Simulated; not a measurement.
**Run report: LaGaO3, single-point calculation**

LaGaO3 (Pm-3m, 5 atoms in the cell), computed with DFT, r2SCAN, plane waves, PAW, no spin polarisation.

The structure derives from a Materials Project entry. The geometry comes from this level: r2SCAN. It belongs to a series of runs on one base structure; here: volume +3%.

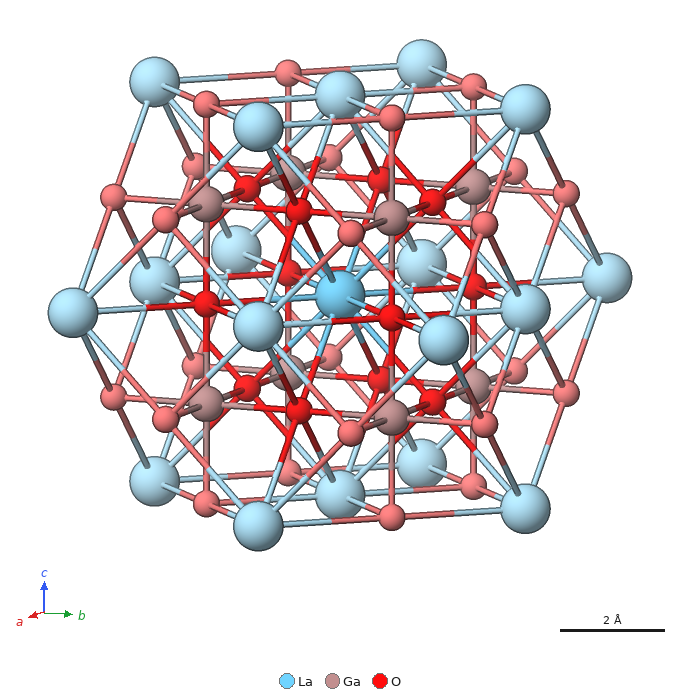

**Figure 1.** The structure (ball-and-stick view of the cell of the calculation, seen slightly off an axis; neighbours outside the cell are drawn fainter). An atom can appear more than once, as a periodic image.

The input:
```yaml
crystal:
  lattice:
    - [3.9165521234, 0.0, 0.0]
    - [0.0, 3.9165521234, 0.0]
    - [0.0, 0.0, 3.9165521234]
  atoms:
    - { symbol: La, position: [0.5, 0.5, 0.5] }
    - { symbol: Ga, position: [0.0, 0.0, 0.0] }
    - { symbol: O, position: [0.0, 0.5, 0.0] }
    - { symbol: O, position: [0.0, 0.0, 0.5] }
    - { symbol: O, position: [0.5, 0.0, 0.0] }
kpoints:
  mp_grid: { grid: [6, 6, 6] }
hamiltonian:
  xc: r2scan
scf:
  occupations: { method: fixed }
  n_extra_bands: 5
output:
  forces: true
  stress: true
  eigenvalues: true
```

Run on 2 threads of Arm Neoverse V2, 24 GiB of memory available, shared host.

Launch command:
```bash
dft run input.yaml --threads 2 --pin off --max-ram 3686MiB --backend cpu --events-out ev --progress --plain --runs-dir out
```

Log:
```
scf.n_extra_bands = 5 over 21 filled bands (N_el = 42.0): the run solves 26 bands
Engine: dft, aarch64-unknown-linux-gnu
Pseudopotentials: kind: paw
Pseudopotential: La, paw, valence charge 11, recommended cutoff 500 eV (meta_gga), La.paw
Pseudopotential: Ga, paw, valence charge 13, recommended cutoff 500 eV (meta_gga), Ga.paw
Pseudopotential: O, paw, valence charge 6, recommended cutoff 500 eV (meta_gga), O.paw
Functional definition: r2SCAN
  parameter k0 = 0.174
  parameter k1 = 0.065
  parameter a1 = 4.9479
  exchange = r2scan_x(k0 = k0, k1 = k1, a1 = a1)
  correlation = r2scan_c
Crystal: 5 atoms, lattice volume = 60.077 Å³
Basis set: ecut = 500 eV, 1503 PW (Γ), exchange–correlation on 120×120×120 points (64 copies of the dense FFT grid, shifted against one another)
Bands: 26, of which v1, the nominal top of the filled ones, is band 21 counted from 1 (20 counted from 0)
Symmetry: 48 space group operations
Space group: Pm-3m (ITA 221), of the structure as read, at distance tolerance 3.9e-5 Å
k-points: 20 of 216
Non-local potential: La, projectors of the file, l = 0: 3, l = 1: 2, l = 2: 2, l = 3: 3
Non-local potential: Ga, projectors of the file, l = 0: 2, l = 1: 2, l = 2: 3, l = 3: 1
Non-local potential: O, projectors of the file, l = 0: 2, l = 1: 2, l = 2: 1
PAW form: soft (Blöchl's): semilocal exchange-correlation on the pseudo side does not see the compensation charge
PAW frozen core: La, regenerated for the run's functional (the file was generated under x = pbe(κ = 0.804, μ = 0.2195149727645171), c = pbe(β = 0.06672455060314922))
PAW frozen core: Ga, regenerated for the run's functional (the file was generated under x = pbe(κ = 0.804, μ = 0.2195149727645171), c = pbe(β = 0.06672455060314922))
PAW frozen core: O, regenerated for the run's functional (the file was generated under x = pbe(κ = 0.804, μ = 0.2195149727645171), c = pbe(β = 0.06672455060314922))
PAW one-centre angular grid: La, 974 points (default); XC on 160 Gauss nodes
PAW one-centre angular grid: Ga, 590 points (default); XC on 160 Gauss nodes
PAW one-centre angular grid: O, 302 points (default); XC on 160 Gauss nodes
Initial density: superposition of atomic densities (neutral atoms: chi_scale 0, normalization atom), corrected by the library's trained network
Initial wavefunctions: pseudopotential atomic-orbital guess
Functional: x = r2scan, c = r2scan; τ floored in thin density (d = 2e-4 eV/Å³)
SCF iter   1: F=—  HF=-11767.383854 eV  |F-HF|=—  |Δ(HF+E_count)|=         —  Δρ=1.40e-2  dr2=1.33e-1  dr2_τ=1.94e-1  ethr=1.77e-3  ⟨swp⟩=3.1  Hψ=1999  notcnv=0  defer=32
preconditioner: auto → Resta (q_TF=auto, 2.570 Å⁻¹)  ε∞=5.5  [insulator: Δε(μ)=4.102 eV  Ē_g=14.274 eV  n_scr=18 (ndim 8)  ℏωp=30.3 eV  f_vac=0.000  ε∞_Penn≈5.5]
SCF iter   2: F=—  HF=-11767.498442 eV  |F-HF|=—  |Δ(HF+E_count)|=   1.15e-1  Δρ=6.63e-3  dr2=2.37e-2  dr2_τ=1.93e-3  ethr=3.18e-4  ⟨swp⟩=2.5  Hψ=1144  notcnv=0  defer=40
SCF iter   3: F=—  HF=-11767.493836 eV  |F-HF|=—  |Δ(HF+E_count)|=   4.61e-3  Δρ=2.79e-3  dr2=2.00e-3  dr2_τ=1.95e-4  ethr=5.64e-5  ⟨swp⟩=3.1  Hψ=1038  notcnv=0  defer=50
SCF iter   4: F=—  HF=-11767.493529 eV  |F-HF|=—  |Δ(HF+E_count)|=   3.07e-4  Δρ=6.64e-4  dr2=3.24e-4  dr2_τ=4.36e-5  ethr=4.77e-6  ⟨swp⟩=2.3  Hψ=890  notcnv=0  defer=58
SCF iter   5: F=—  HF=-11767.493420 eV  |F-HF|=—  |Δ(HF+E_count)|=   1.09e-4  Δρ=2.57e-4  dr2=2.24e-5  dr2_τ=2.85e-6  ethr=7.72e-7  ⟨swp⟩=2.0  Hψ=924  notcnv=0  defer=58
SCF iter   6: F=—  HF=-11767.493432 eV  |F-HF|=—  |Δ(HF+E_count)|=   1.29e-5  Δρ=4.60e-5  dr2=7.16e-7  dr2_τ=7.78e-8  ethr=5.32e-8  ⟨swp⟩=2.0  Hψ=970  notcnv=0  defer=58
SCF iter   7: F=-11767.493433 eV  HF=-11767.493433 eV  |F-HF|=1.35e-9  |Δ(HF+E_count)|=   5.86e-7  Δρ=5.80e-6  dr2=2.10e-8  dr2_τ=1.04e-9  ethr=2.38e-10  ⟨swp⟩=8.9  Hψ=2551  notcnv=0
SCF 1 converged in 7 iterations: F = -11767.493433 eV  dr2 = 2.10e-8
  greatest PAW one-centre occupation: 0.997 electrons in one spin orbital (limit 2), on the Ga atom at site 1 (counted from 0), in its partial waves of l = 2
```

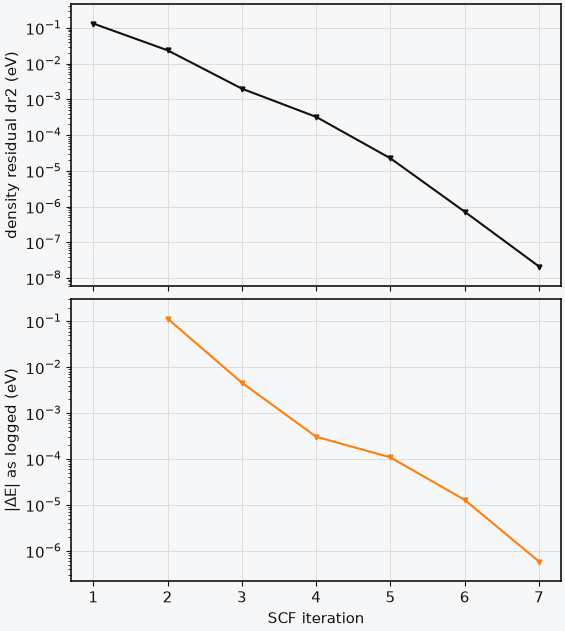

**Figure 2.** Convergence of the self-consistent field: density residual dr2 and size of the energy change against the SCF iteration. The residual falls at every step.

```
SCF converged after 7 iterations
Free energy (F): -11767.493433 eV
Harris-Foulkes:  -11767.493433 eV  (|F-HF|=1.35e-9)
Internal energy: -11767.493433 eV  (E = F + TS)
E sigma→0 (E₀):  -11767.493433 eV
Fermi energy:    10.879256 eV
--- Per-component energies (eV) ---
  E_band       = 31.811982
  E_kinetic    = 837.015309
  E_local      = -3033.702964  (includes V_loc(G=0)·N_el)
  E_nonlocal   = 674.273827
  E_hartree    = 1339.963015
  E_xc         = -415.112831
  E_vxc        = -536.816739  (∫ρ·V_xc dr)
  E_paw        = -7933.837543  (= ΣΔE_a)
  E_vpaw       = -619.936940  (= ΣTr[D̂ρ^β])
  E_aug_tail   = 0.002908  (compensation charges beyond the density's cutoff)
  E_vtau       = 31.054890  (kinetic-family band-sum trace: ∫τ·v_τ [+ j·A + Jᵃ·Aᵃ] dr)
  E_ewald      = -3235.414773
  E_core_change = -0.680380  (= ΣΔE_core)
  E_smearing   = -0.000000  (= −TS)
  E_closure    = -0.000000  (closes the sum)
  Σ components = -11767.493433   (vs F -11767.493433, Δ=0.00e0)
--- Forces (eV/Å), atoms counted from 1 ---
  atom   1  La     0.00000000     0.00000000     0.00000000
  atom   2  Ga    -0.00000000    -0.00000000     0.00000000
  atom   3  O      0.00000000     0.00000000     0.00000000
  atom   4  O      0.00000000     0.00000000     0.00000000
  atom   5  O     -0.00000000    -0.00000000     0.00000000
  max |Σ_I F_I| component: 2.95e-29 eV/Å
--- Stress (GPa, compression-positive) ---
       -5.521779       0.000000       0.000000
        0.000000      -5.521779       0.000000
        0.000000       0.000000      -5.521779
  P = ⅓ Tr σ = -5.5218 GPa (-55.218 kbar)
--- Band table (eV; the first three rows and the last of 20) ---
  k-point 0: bands = ["-20.8730", "-7.9530", "-6.5704", "-6.5704", "-3.9430", "-3.9430", "-3.9430", "-1.7650", "-1.7650", "-1.7650", "-0.9173", "-0.9173", "6.4728", "6.4728", "6.4728", "9.5834", "9.5834", "9.5834", "10.6238", "10.6238", "10.6238", "14.7082", "14.7082", "15.1376", "15.5333", "15.7047"]
  k-point 1: bands = ["-20.8583", "-7.9845", "-6.6546", "-6.5608", "-3.9200", "-3.9200", "-3.7583", "-1.7664", "-1.7664", "-1.7646", "-1.1544", "-0.9153", "6.4553", "6.4553", "6.6115", "9.2783", "9.4721", "9.4721", "10.0838", "10.4797", "10.4797", "14.9910", "15.0941", "15.5098", "15.6680", "15.6680"]
  k-point 2: bands = ["-20.8287", "-8.1106", "-6.6826", "-6.5415", "-3.8735", "-3.8735", "-3.4480", "-1.7683", "-1.7683", "-1.7638", "-1.6344", "-0.9111", "6.3850", "6.3850", "7.0098", "8.7750", "9.0907", "9.4075", "9.4075", "10.1188", "10.1188", "15.2377", "15.4502", "15.4675", "15.6121", "15.6121"]
  k-point 19: bands = ["-20.7208", "-6.6646", "-6.6646", "-6.6646", "-4.4103", "-4.4103", "-4.4103", "-2.1650", "-2.1650", "-1.7697", "-1.7697", "-1.7697", "2.7828", "8.7651", "8.7651", "8.7651", "10.7861", "10.7861", "10.8793", "10.8793", "10.8793", "15.4110", "15.4110", "15.4110", "15.6160", "15.8270"]
```

Summary:

- outcome: converged
- space group (tolerance 0.01 Å): Pm-3m (221)
- electrons treated: 42
- free energy: −11767.4934 eV
- Fermi energy: 10.879 eV
- gap on the k-point mesh: 3.83 eV
- pressure: −5.52 GPa
- largest force (length of the vector): under 0.001 eV/Å
- wall time: 2.5 s (CPU time 4.8 s)
- peak memory: 0.47 GiB

The cell is under a tension of 5.5 GPa at this level, so it is not at its equilibrium volume.
